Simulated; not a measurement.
# How fast states decay through SrO, part 3 of 3

Aim: the decay constants that govern tunnelling through SrO.

PBE DFT, plane waves, PAW files (the session's first sound run).

So far, decay constant at the filling level, zone centre (Å⁻¹): step 3 (decaying states in the gap, plane (100), k-mesh 6×5×6) 0.315; step 5 (complex bands, plane (001), k-mesh 6×6×5) 0.247; step 7 (complex bands under strain, strain -0.01) 0.315.

### Step 9. Complex bands under strain, strain 0.01

This step: PBE DFT, plane waves, PAW files; complex bands by layer matching along the plane's normal.

The complex bands of the strained cell.

File input.yaml:

```yaml
crystal:
  lattice:
    - [4.3182209283, 0.0, 0.0]
    - [0.0, 5.2071509399, 0.0]
    - [2.1591104641, 0.0, 3.739689023]
  atoms:
    - { symbol: Sr, position: [0.3333333333, 0.25, 0.3333333333] }
    - { symbol: Sr, position: [0.6666666667, 0.75, 0.6666666667] }
    - { symbol: O, position: [0.3333333333, 0.75, 0.3333333333] }
    - { symbol: O, position: [0.6666666667, 0.25, 0.6666666667] }
kpoints:
  mp_grid: { grid: [6, 5, 6] }
scf:
  occupations: { method: fixed }
hamiltonian:
  xc: pbe
output:
  eigenvalues: true
  transmission:
    leads: [[0, 0]]
    kpoints: [[0.0, 0.0], [0.5, 0.0]]
    e_range: [-1.0, 3.55]
    de: 0.11
```

Command:

```console
$ dft run input.yaml --threads 2 --pin off --max-ram 4096MiB --backend cpu --events-out ev --progress --plain --runs-dir out
```

Numbers of over 12 decimals in the logs are rounded to 6 here.

Log:

```text
[...]
Crystal: 4 atoms, lattice volume = 84.089 Å³
Basis set: ecut = 420 eV, 1619 PW (Γ)
Bands: 20, of which v1, the nominal top of the filled ones, is band 16 counted from 1 (15 counted from 0)
Symmetry: 24 space group operations
[...]
k-points: 21 of 180
[...]
SCF iter   1: F=—  HF=-8229.051115 eV  |F-HF|=—  |Δ(HF+E_count)|=         —  Δρ=1.42e-3  dr2=2.18e-3  ethr=1.77e-3  ⟨swp⟩=5.6  Hψ=2229  notcnv=0  defer=28
[...]
SCF iter   6: F=-8229.049934 eV  HF=-8229.049934 eV  |F-HF|=1.65e-7  |Δ(HF+E_count)|=   3.44e-6  Δρ=8.63e-6  dr2=8.26e-8  ethr=3.13e-10  ⟨swp⟩=6.2  Hψ=2475  notcnv=0
SCF 1 converged in 6 iterations: F = -8229.049934 eV  dr2 = 8.26e-8
[...]
transmission: 8 of 16 steps passed
transmission: 16 of 16 steps passed
SCF converged after 6 iterations
Free energy (F): -8229.049934 eV
[...]
Internal energy: -8229.049934 eV  (E = F + TS)
E sigma→0 (E₀):  -8229.049934 eV
Fermi energy:    5.719900 eV
[...]
--- Band table (eV; the first three rows and the last of 21) ---
  k-point 0: bands = [... 12 lower, 4.8779, 4.8779, 5.3598, 5.7199, 8.2711, 11.7976, 11.7976, 12.6839]
  k-point 1: bands = [... 12 lower, 4.8983, 5.0032, 5.3438, 5.6495, 8.9721, 11.4520, 11.5605, 13.0982]
  k-point 2: bands = [... 12 lower, 5.2062, 5.2925, 5.3281, 5.4993, 10.0229, 10.8472, 10.9679, 12.2408]
  k-point 20: bands = [... 12 lower, 4.9528, 4.9528, 5.2872, 5.3771, 9.8895, 10.1304, 12.7439, 13.4028]
--- Transmission ---
  basis      : 199 plane waves across, 8 finite elements along
  points     : 2, as listed
[...]
crystal 0  : Sr2O2, at the sites [0, 0], period 3.7397 Å: whole cells are its period
[...]
channels       : 0.000000e0 a spin
[...]
slowest decay  : 0.3038 /Å at (0.0000, 0.0000)
```

The job ended after 58 s (2 threads of Arm Neoverse N1, shared host; peak memory 0.47 GiB; 60 s of CPU time).

This step gave:

```yaml
level_to_which_the_leads_are_filled: 1.276 eV from the Fermi level
decay_constant_at_the_filling_level_zone_centre: 0.3038 Å⁻¹
decay_constant_at_the_filling_level_slowest_listed_point: 0.3038 Å⁻¹
```

K parallel (0, 0); values up to 1.5 1/Å, a degenerate pair printed once or twice; energies at which all values exceed this have no row. Table of Im kz of the slowest decaying states by energy, zero at the highest filled level on the SCF mesh:

| energy (eV) | decay 1 (Å⁻¹) | decay 2 (Å⁻¹) | decay 3 (Å⁻¹) | decay 4 (Å⁻¹) |
| --- | --- | --- | --- | --- |
| -1.0000 | 0.0992 | 0.263 | 0.291 | 0.398 |
| -0.7800 | 0.232 | 0.275 | 0.309 | 0.329 |
| -0.4500 | 0.308 | 0.355 | 0.443 | 0.464 |
| -0.2300 | 0.0949 | 0.256 | 0.331 | 0.450 |
| -0.0100 | 0.285 | 0.343 | 0.389 | 0.461 |
| 0.2100 | 0.348 | 0.373 | 0.416 | 0.469 |
| 0.5400 | 0.345 | 0.456 | 0.475 | 0.551 |
| 0.7600 | 0.338 | 0.475 | 0.495 | 0.591 |
| 0.9800 | 0.327 | 0.474 | 0.526 | 0.623 |
| 1.2000 | 0.313 | 0.470 | 0.551 | 0.636 |
| 1.5300 | 0.283 | 0.461 | 0.581 | 0.640 |
| 1.7500 | 0.257 | 0.453 | 0.597 | 0.640 |
| 1.9700 | 0.224 | 0.444 | 0.610 | 0.637 |
| 2.3000 | 0.152 | 0.426 | 0.626 | 0.629 |
| 2.5200 | 0.0547 | 0.411 | 0.623 | 0.634 |
| 2.7400 | 0.395 | 0.615 | 0.629 | 0.640 |
| 2.9600 | 0.375 | 0.607 | 0.624 | 0.634 |
| 3.2900 | 0.341 | 0.577 | 0.592 | 0.614 |
| 3.5100 | 0.311 | 0.535 | 0.581 | 0.606 |

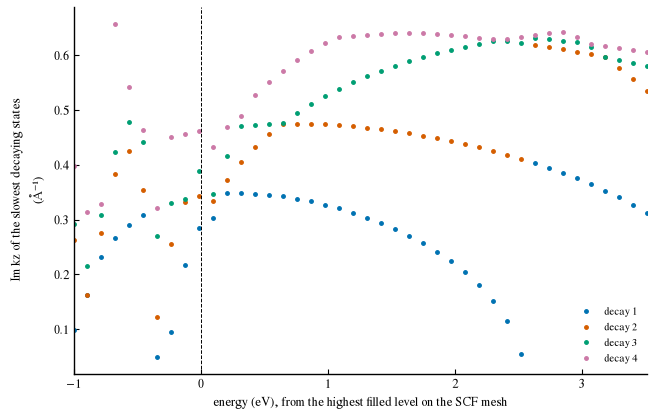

Im kz of the slowest decaying states against energy.

K parallel (0, 0). The Re kz of states that move upwards by energy, zero at the highest filled level on the SCF mesh:

| energy (eV) | channel 1 (Å⁻¹) | channel 2 (Å⁻¹) |
| --- | --- | --- |
| -1.00 | -0.0886 | - |
| -0.67 | 0.333 | 0.416 |
| -0.34 | 0.651 | - |
| -0.01 | -0.0960 | - |
| 0.43 | - | - |
| 0.76 | - | - |
| 1.09 | - | - |
| 1.42 | - | - |
| 1.75 | - | - |
| 2.08 | - | - |
| 2.52 | - | - |
| 2.85 | 0.175 | - |
| 3.18 | 0.263 | - |
| 3.51 | 0.338 | - |

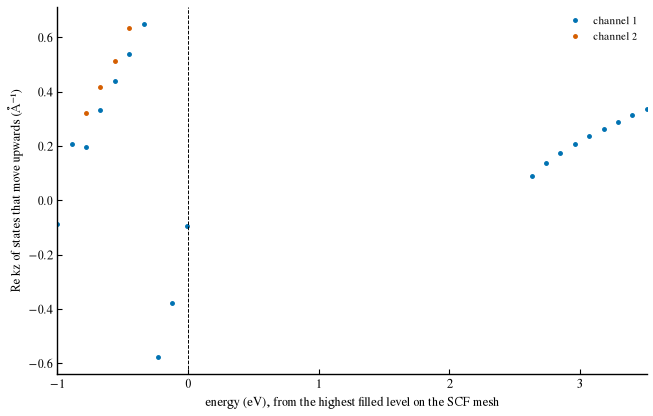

Re kz of states that move upwards against energy.

K parallel (0.5, 0); values up to 1.5 1/Å, a degenerate pair printed once or twice; energies at which all values exceed this have no row. Table of Im kz of the slowest decaying states by energy, zero at the highest filled level on the SCF mesh:

| energy (eV) | decay 1 (Å⁻¹) | decay 2 (Å⁻¹) | decay 3 (Å⁻¹) | decay 4 (Å⁻¹) |
| --- | --- | --- | --- | --- |
| -1.000 | 0.112 | 0.489 | 0.782 | 0.991 |
| -0.450 | 0.166 | 0.352 | 0.728 | 0.904 |
| -0.010 | 0.412 | 0.513 | 0.627 | 0.745 |
| 0.540 | 0.603 | 0.606 | 0.737 | 1.08 |
| 0.980 | 0.607 | 0.646 | 0.756 | 1.07 |
| 1.530 | 0.582 | 0.616 | 0.783 | 1.05 |
| 1.970 | 0.546 | 0.571 | 0.795 | 1.04 |
| 2.520 | 0.483 | 0.507 | 0.782 | 0.806 |
| 2.960 | 0.416 | 0.445 | 0.765 | 0.805 |
| 3.510 | 0.297 | 0.333 | 0.745 | 0.783 |

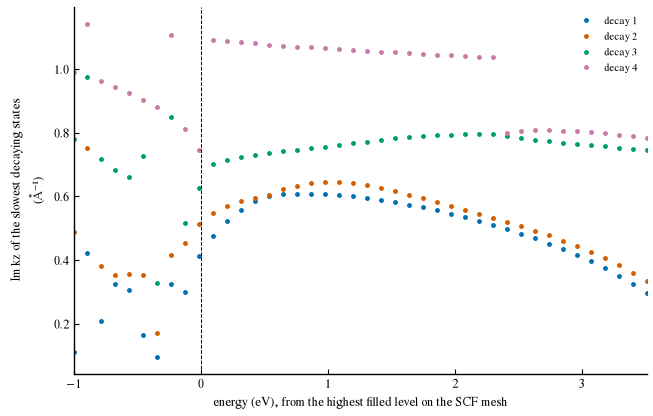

Im kz of the slowest decaying states, plotted against energy.

At the listed wavevectors the last open channel is at -0.01 eV and the next at +2.63 eV on the grid. At +1.31 eV, the grid energy nearest the filling level (the middle of the gap on the SCF mesh), the slowest state at the listed wavevectors decays with κ = 0.304 Å⁻¹, its amplitude falling by e over 3.3 Å; the first such run, plane (100), gave 0.315 Å⁻¹.

### Step 10. What came out

```json
{
 "band gap": "2.65 eV",
 "least decay constant at mid-gap, normal to (100)": "0.315 Å⁻¹",
 "least decay constant at mid-gap, normal to (001)": "0.247 Å⁻¹",
 "least decay constant on a mesh, normal to (100)": "0.312 Å⁻¹",
 "least decay constant, strain -0.01": "0.315 Å⁻¹",
 "least decay constant, strain +0.01": "0.304 Å⁻¹"
}
```

**Reading.** With PBE, the slowest decay at the wavevectors tried is κ = 0.247 Å⁻¹, normal to (001). Through such a film the transmission near mid-gap falls as exp(−2κd), a factor of ten every 4.7 Å. The decay depends on direction: 1.3 times faster normal to (100). A free electron under a barrier of half the gap would need a mass of 0.18 mₑ to decay at this rate. A semilocal functional narrows gaps, so real decay constants are likely larger.

[Logs are printed without paths, hosts, clocks, repeated set-up lines and the standing remarks that a program may print on its own settings, such as how far it seeks lower states.]

[Hosts, paths, dates, database ids (printed as entryN), source tags and the programs' standing remarks are cut or masked in the printed files.]
